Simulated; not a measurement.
# CH7FOSi2: molecular dynamics (part 1 of 2)

- system: CH7FOSi2
- method: UKS PBE-d3bj/def2-SVP

The geometry comes from this level: PBE0-D4/def2-TZVP. Figures and captions count atoms from 1; the log counts them from 0 in places.

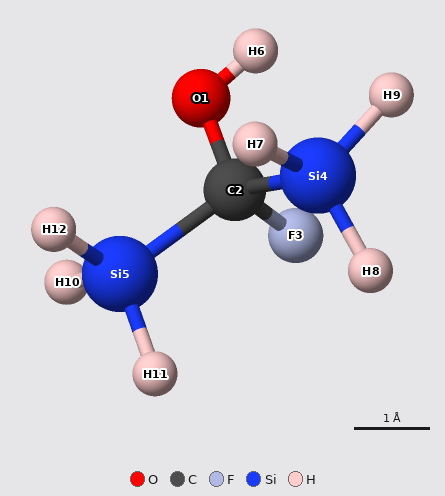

Fig. 1: The input geometry (ball-and-stick view, seen at a tilt; atoms are numbered from 1 in the order of the input). Bond lengths as drawn: C–F 1.42 Å, C–O 1.39 Å, C–Si 1.91 Å, H–O 0.96 Å and H–Si 1.48 to 1.49 Å.

The input
```yaml
crystal:
  periodic: [false, false, false]
  atoms:
    - {symbol: O, position_ang: [0.484067, 1.529389, 0.684713]}
    - {symbol: C, position_ang: [0.362842, 0.174273, 0.412107]}
    - {symbol: F, position_ang: [1.120056, -0.556111, 1.360103]}
    - {symbol: Si, position_ang: [-1.440611, -0.442722, 0.592560]}
    - {symbol: Si, position_ang: [1.170027, -0.133831, -1.295662]}
    - {symbol: H, position_ang: [-0.009463, 1.748084, 1.484382]}
    - {symbol: H, position_ang: [-2.257026, 0.107696, -0.519146]}
    - {symbol: H, position_ang: [-1.500348, -1.924039, 0.587513]}
    - {symbol: H, position_ang: [-1.937893, 0.099335, 1.888523]}
    - {symbol: H, position_ang: [2.579560, 0.323753, -1.252865]}
    - {symbol: H, position_ang: [1.100741, -1.589620, -1.579467]}
    - {symbol: H, position_ang: [0.404947, 0.608695, -2.328561]}
basis:
  gaussian: {orbitals: def2-SVP}
magnetization: {spin_polarized: true, initial_magnetization: 0}
hamiltonian: {xc: {name: PBE}, dispersion: d3bj}
md: {timestep: 0.5 fs, n_steps: 20, ensemble: nvt_nose_hoover, temperature: 1500, initial_velocities: maxwell_boltzmann, seed: 109}
```

Launch command:
```bash
dft run in.yaml --threads 4 --pin off --events-out ev --progress --plain --max-ram 10444MiB
```

Log
```
Functional definition: PBE
  name "PBE"
  cite "Perdew, Burke & Ernzerhof, Phys. Rev. Lett. 77, 3865 (1996) doi:10.1103/PhysRevLett.77.3865"
  parent pbe
  parameter kappa = 0.804
  parameter beta = 0.06672455060314922
  exchange = pbe_x(kappa = kappa, mu = beta*pi^2/3)
  correlation = pbe_c(beta = beta)
1247 factors; their error is unknown
mean field evaluation 1: about -21640.9102 eV, gradient 3.3e1 eV
mean field evaluation 2: about -21631.1579 eV, gradient 6.0e1 eV
mean field evaluation 4: about -21645.2122 eV, gradient 4.7e0 eV
mean field evaluation 8: about -21645.2928 eV, gradient 1.2e-1 eV
mean field evaluation 16: about -21645.1977 eV, gradient 7.0e-5 eV
mean field -21645.19774355 eV, -795.4463454334 hartree, gradient 1.8e-5 eV, S^2 0.000000; 0 other end points of the search recorded, 0 dependent functions left out
the calculation of the forces begins
reference -21645.19778123 eV, -795.4463468181 hartree; 29, 29 occupied and 84, 84 virtual orbitals, 1247 factors
md step     0: t =     0.00 fs  T =  1500.0 K  F+E_penalty+E_count = -21645.46556724 eV  E_kin = 1.938900 eV  conserved = -21643.52666726 eV  (30 SCF iters)
these checks for a lower state are left out or cut short: starts, cluster_reference, orbital_swaps, neighbouring_geometries, increment
1247 factors; their error is unknown
mean field -21645.10755211 eV, -795.4430309591 hartree, gradient 1.1e-5 eV, S^2 0.000000; 0 other end points of the search recorded, 0 dependent functions left out
[... from here on the field's lines of each further geometry are left out, up to the last ...]
md step     1: t =     0.50 fs  T =  1431.3 K  F+E_penalty+E_count = -21645.37583135 eV  E_kin = 1.850034 eV  conserved = -21643.52579811 eV  (30 SCF iters, 3 dispersion substeps)
md step     2: t =     1.00 fs  T =  1313.9 K  F+E_penalty+E_count = -21645.22201341 eV  E_kin = 1.698402 eV  conserved = -21643.52361686 eV  (31 SCF iters, 3 dispersion substeps)
md step     3: t =     1.50 fs  T =  1175.0 K  F+E_penalty+E_count = -21645.03992162 eV  E_kin = 1.518866 eV  conserved = -21643.52107516 eV  (31 SCF iters, 3 dispersion substeps)
md step     4: t =     2.00 fs  T =  1044.9 K  F+E_penalty+E_count = -21644.87000045 eV  E_kin = 1.350636 eV  conserved = -21643.51941209 eV  (31 SCF iters, 3 dispersion substeps)
md step     5: t =     2.50 fs  T =   943.9 K  F+E_penalty+E_count = -21644.73913765 eV  E_kin = 1.220150 eV  conserved = -21643.51908064 eV  (31 SCF iters, 3 dispersion substeps)
md step     6: t =     3.00 fs  T =   877.5 K  F+E_penalty+E_count = -21644.65365863 eV  E_kin = 1.134202 eV  conserved = -21643.51961180 eV  (30 SCF iters, 3 dispersion substeps)
md step     7: t =     3.50 fs  T =   839.8 K  F+E_penalty+E_count = -21644.60567286 eV  E_kin = 1.085504 eV  conserved = -21643.52040566 eV  (30 SCF iters, 3 dispersion substeps)
md step     8: t =     4.00 fs  T =   821.1 K  F+E_penalty+E_count = -21644.58217865 eV  E_kin = 1.061335 eV  conserved = -21643.52118326 eV  (30 SCF iters, 3 dispersion substeps)
md step     9: t =     4.50 fs  T =   811.2 K  F+E_penalty+E_count = -21644.56997973 eV  E_kin = 1.048611 eV  conserved = -21643.52183422 eV  (30 SCF iters, 3 dispersion substeps)
md step    10: t =     5.00 fs  T =   801.6 K  F+E_penalty+E_count = -21644.55780239 eV  E_kin = 1.036173 eV  conserved = -21643.52224210 eV  (31 SCF iters, 3 dispersion substeps)
md step    11: t =     5.50 fs  T =   786.4 K  F+E_penalty+E_count = -21644.53807272 eV  E_kin = 1.016536 eV  conserved = -21643.52231806 eV  (31 SCF iters, 3 dispersion substeps)
md step    12: t =     6.00 fs  T =   763.6 K  F+E_penalty+E_count = -21644.50818460 eV  E_kin = 0.987074 eV  conserved = -21643.52208145 eV  (31 SCF iters, 3 dispersion substeps)
md step    13: t =     6.50 fs  T =   734.7 K  F+E_penalty+E_count = -21644.47022631 eV  E_kin = 0.949735 eV  conserved = -21643.52166852 eV  (31 SCF iters, 3 dispersion substeps)
md step    14: t =     7.00 fs  T =   703.4 K  F+E_penalty+E_count = -21644.42903542 eV  E_kin = 0.909166 eV  conserved = -21643.52126831 eV  (31 SCF iters, 3 dispersion substeps)
md step    15: t =     7.50 fs  T =   673.1 K  F+E_penalty+E_count = -21644.38941496 eV  E_kin = 0.869995 eV  conserved = -21643.52105469 eV  (31 SCF iters, 3 dispersion substeps)
md step    16: t =     8.00 fs  T =   645.5 K  F+E_penalty+E_count = -21644.35362069 eV  E_kin = 0.834392 eV  conserved = -21643.52111388 eV  (31 SCF iters, 3 dispersion substeps)
md step    17: t =     8.50 fs  T =   619.7 K  F+E_penalty+E_count = -21644.32025229 eV  E_kin = 0.801031 eV  conserved = -21643.52136910 eV  (31 SCF iters, 3 dispersion substeps)
md step    18: t =     9.00 fs  T =   593.0 K  F+E_penalty+E_count = -21644.28561360 eV  E_kin = 0.766499 eV  conserved = -21643.52153814 eV  (31 SCF iters, 3 dispersion substeps)
md step    19: t =     9.50 fs  T =   564.4 K  F+E_penalty+E_count = -21644.24807537 eV  E_kin = 0.729582 eV  conserved = -21643.52120172 eV  (32 SCF iters, 3 dispersion substeps)
the calculation of the forces begins
reference -21643.95177211 eV, -795.4005568277 hartree; 29, 29 occupied and 84, 84 virtual orbitals, 1247 factors
1247 factors; their error is unknown
mean field evaluation 192: about -21643.9517 eV, gradient 2.3e-2 eV
mean field -21643.95173330 eV, -795.4005554013 hartree, gradient 1.8e-5 eV, S^2 0.000000; 1 other end points of the search recorded, 0 dependent functions left out
the calculation of the forces begins
reference -21643.95177211 eV, -795.4005568277 hartree; 29, 29 occupied and 84, 84 virtual orbitals, 1247 factors
md step    20: t =    10.00 fs  T =   539.2 K  F+E_penalty+E_count = -21644.21407031 eV  E_kin = 0.696944 eV  conserved = -21643.52012962 eV  (32 SCF iters, 3 dispersion substeps)
```

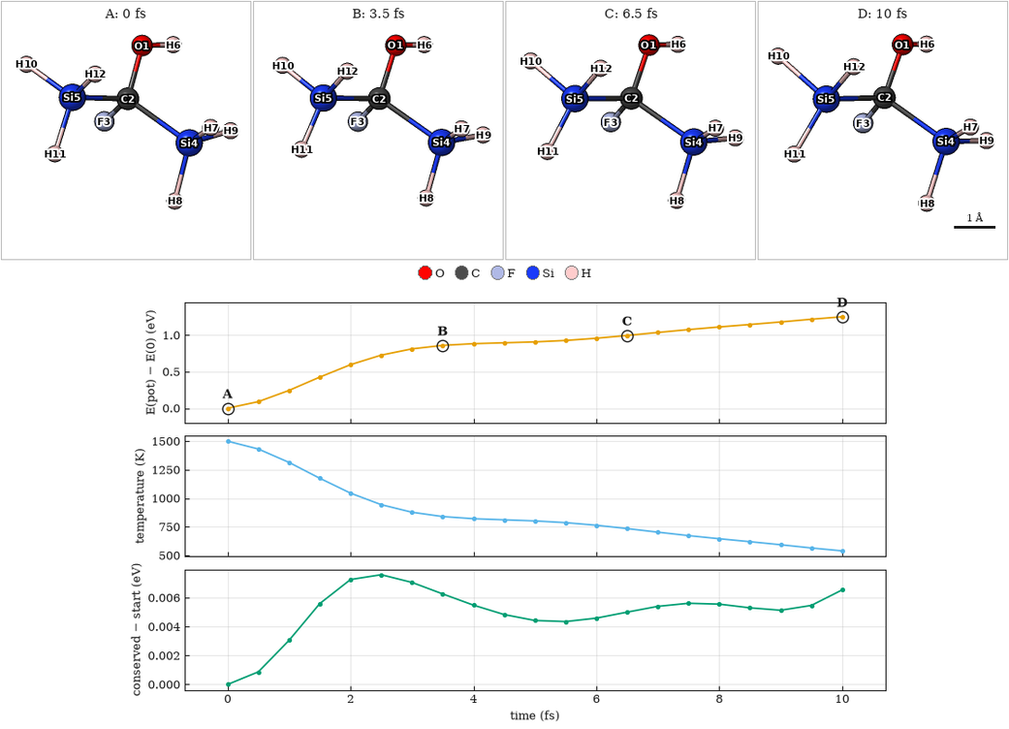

Fig. 2: Frames of the molecular dynamics (ball-and-stick, seen at a tilt) above the curves, on which the letters mark them. The trajectory kept here has 21 frames over 10 fs. The temperature starts at 1500 K, ranges from 539 to 1500 K and averages 675 K over the second half. The potential energy ends 1.251 eV above its first value. The conserved quantity stays within 0.0076 eV. After an unweighted best fit of the last frame on the first, the root-mean-square displacement is 0.17 Å, and H11 has moved furthest (0.39 Å).

```
Total energy: -21644.21410912 eV, -795.4101975349 hartree
Atom 0 at     0.396832     1.580657     0.695785 Å, force     1.795576    -0.220490    -1.669502 eV/Å
Atom 1 at     0.400207     0.200833     0.479061 Å, force    -2.881243     0.614054    -4.117271 eV/Å
Atom 2 at     1.036509    -0.583773     1.295959 Å, force     2.926800    -1.668442     3.630179 eV/Å
Atom 3 at    -1.416252    -0.411303     0.638657 Å, force    -1.289387    -1.450174    -1.318646 eV/Å
Atom 4 at     1.211922    -0.184816    -1.330627 Å, force     1.555243     1.474000    -0.472631 eV/Å
Atom 5 at     0.105471     1.729568     1.574693 Å, force    -0.798867     0.453722     2.054692 eV/Å
Atom 6 at    -2.346989     0.142915    -0.560694 Å, force     0.754878    -0.403311     1.271333 eV/Å
Atom 7 at    -1.401614    -2.011049     0.560413 Å, force    -0.057366     1.260681    -0.079398 eV/Å
Atom 8 at    -1.934352    -0.153003     2.041465 Å, force     0.036588     0.320621    -0.226382 eV/Å
Atom 9 at     2.753399     0.493207    -1.291309 Å, force    -1.766734    -0.915329     0.068436 eV/Å
Atom 10 at     1.437638    -1.698887    -1.869272 Å, force    -0.595551     1.436243     0.711732 eV/Å
Atom 11 at     0.435014     0.807464    -2.249644 Å, force     0.320062    -0.901575     0.147459 eV/Å
Dipole moment:    -0.135182     0.037069     0.200849 e Å
```

Trajectory as extended XYZ (Å, eV, eV/Å), 21 frames, from step=0 to step=20
```
12
Properties=species:S:1:pos:R:3:forces:R:3 step=0 time_fs=0.0 energy=-21645.46557 temperature=1500.0
O     0.4841    1.5294    0.6847    0.3651   0.3296  -0.6762
C     0.3628    0.1743    0.4121   -0.0519   0.1224   0.0428
F     1.1201   -0.5561    1.3601    0.2439  -0.3873   0.2924
Si   -1.4406   -0.4427    0.5926    0.0698  -0.0102  -0.0526
Si    1.1700   -0.1338   -1.2957   -0.0595   0.0252   0.0733
H    -0.0095    1.7481    1.4844   -0.3688   0.0959   0.5824
H    -2.2570    0.1077   -0.5191   -0.2174   0.1168  -0.2247
H    -1.5003   -1.9240    0.5875   -0.0487  -0.3269   0.0084
H    -1.9379    0.0993    1.8885   -0.1030   0.0977   0.2764
H     2.5796    0.3238   -1.2529    0.3076   0.0892   0.0060
H     1.1007   -1.5896   -1.5795    0.0087  -0.3109  -0.0745
H     0.4049    0.6087   -2.3286   -0.1458   0.1584  -0.2538
12
Properties=species:S:1:pos:R:3:forces:R:3 step=1 time_fs=0.5 energy=-21645.37583 temperature=1431.3
O     0.4783    1.5313    0.6857    1.0032   0.1367  -1.5253
C     0.3699    0.1737    0.4222   -0.4171   0.1319  -0.4942
F     1.1127   -0.5551    1.3530    0.5631  -0.5505   0.6810
Si   -1.4398   -0.4413    0.5941    0.3126   0.1552   0.3041
Si    1.1732   -0.1372   -1.2980   -0.5567   0.2561   0.3506
H     0.0066    1.7427    1.4762   -0.9208   0.3549   1.5051
H    -2.2447    0.0976   -0.5029   -0.4500   0.2882  -0.5223
H    -1.4938   -1.9065    0.5872   -0.0587  -0.6561   0.0007
H    -1.9382    0.0843    1.9011   -0.0897   0.0945   0.2060
H     2.5498    0.3200   -1.2573    0.9185   0.2873   0.0352
H     1.1222   -1.5699   -1.5897   -0.0429  -0.7233  -0.1470
H     0.4145    0.6169   -2.3132   -0.2615   0.2252  -0.3939
12
Properties=species:S:1:pos:R:3:forces:R:3 step=2 time_fs=1.0 energy=-21645.22201 temperature=1313.9
O     0.4727    1.5333    0.6864    1.5408  -0.0247  -2.2693
C     0.3768    0.1732    0.4322   -0.8165   0.1819  -1.0630
F     1.1054   -0.5541    1.3459    0.9149  -0.7479   1.1116
Si   -1.4390   -0.4399    0.5957    0.5481   0.3122   0.6722
Si    1.1763   -0.1405   -1.3003   -1.0961   0.4728   0.6072
H     0.0204    1.7382    1.4716   -1.3734   0.5766   2.3221
H    -2.2334    0.0881   -0.4879   -0.6837   0.4582  -0.8207
H    -1.4874   -1.8906    0.5869   -0.0664  -0.9739  -0.0077
H    -1.9388    0.0696    1.9141   -0.0718   0.0889   0.1249
H     2.5223    0.3169   -1.2616    1.5570   0.5035   0.0655
H     1.1436   -1.5518   -1.6004   -0.0864  -1.1311  -0.2252
H     0.4234    0.6256   -2.2989   -0.3666   0.2835  -0.5177
12
Properties=species:S:1:pos:R:3:forces:R:3 step=3 time_fs=1.5 energy=-21645.03992 temperature=1175.0
O     0.4674    1.5352    0.6868    1.8609  -0.0971  -2.6885
C     0.3836    0.1727    0.4420   -1.2474   0.2745  -1.6577
F     1.0982   -0.5533    1.3390    1.2970  -0.9808   1.5815
Si   -1.4381   -0.4385    0.5973    0.7599   0.4477   1.0237
Si    1.1793   -0.1438   -1.3026   -1.6318   0.6659   0.8307
H     0.0310    1.7350    1.4726   -1.6095   0.7042   2.8118
H    -2.2238    0.0798   -0.4749   -0.9014   0.6147  -1.0963
H    -1.4812   -1.8770    0.5866   -0.0718  -1.2575  -0.0167
H    -1.9395    0.0550    1.9274   -0.0504   0.0829   0.0370
H     2.4985    0.3150   -1.2658    2.1693   0.7201   0.0948
H     1.1648   -1.5365   -1.6115   -0.1202  -1.5014  -0.3023
H     0.4315    0.6349   -2.2857   -0.4546   0.3269  -0.6181
12
Properties=species:S:1:pos:R:3:forces:R:3 step=4 time_fs=2.0 energy=-21644.87000 temperature=1044.9
O     0.4623    1.5371    0.6867    1.8961  -0.0452  -2.6212
C     0.3901    0.1722    0.4515   -1.7043   0.4102  -2.2704
F     1.0912   -0.5526    1.3323    1.7048  -1.2486   2.0852
Si   -1.4371   -0.4370    0.5990    0.9292   0.5494   1.3274
Si    1.1821   -0.1470   -1.3047   -2.1011   0.8290   1.0086
H     0.0377    1.7335    1.4803   -1.5622   0.7021   2.8106
H    -2.2164    0.0729   -0.4645   -1.0833   0.7443  -1.3222
H    -1.4751   -1.8664    0.5863   -0.0751  -1.4830  -0.0262
H    -1.9404    0.0407    1.9408   -0.0268   0.0778  -0.0538
H     2.4799    0.3148   -1.2698    2.6869   0.9120   0.1207
H     1.1857   -1.5248   -1.6234   -0.1440  -1.7978  -0.3693
H     0.4385    0.6451   -2.2741   -0.5201   0.3498  -0.6895
12
Properties=species:S:1:pos:R:3:forces:R:3 step=5 time_fs=2.5 energy=-21644.73914 temperature=943.9
O     0.4575    1.5390    0.6863    1.6729   0.1220  -2.0629
C     0.3963    0.1718    0.4605   -2.1784   0.5875  -2.8906
F     1.0844   -0.5520    1.3258    2.1307  -1.5473   2.6136
Si   -1.4361   -0.4354    0.6009    1.0378   0.6072   1.5537
Si    1.1848   -0.1502   -1.3068   -2.4359   0.9610   1.1302
H     0.0407    1.7338    1.4948   -1.2586   0.5779   2.3127
H    -2.2115    0.0678   -0.4573   -1.2102   0.8343  -1.4724
H    -1.4692   -1.8593    0.5859   -0.0766  -1.6291  -0.0360
H    -1.9413    0.0265    1.9541   -0.0021   0.0748  -0.1439
H     2.4677    0.3168   -1.2734    3.0391   1.0509   0.1407
H     1.2062   -1.5174   -1.6362   -0.1598  -1.9867  -0.4167
H     0.4442    0.6561   -2.2641   -0.5588   0.3474  -0.7283
```

Run time: the run behind this (12 atoms in its input) took 43 s of wall time on 4 threads of Arm Neoverse V1. The host was shared with other jobs. The program was a development build.
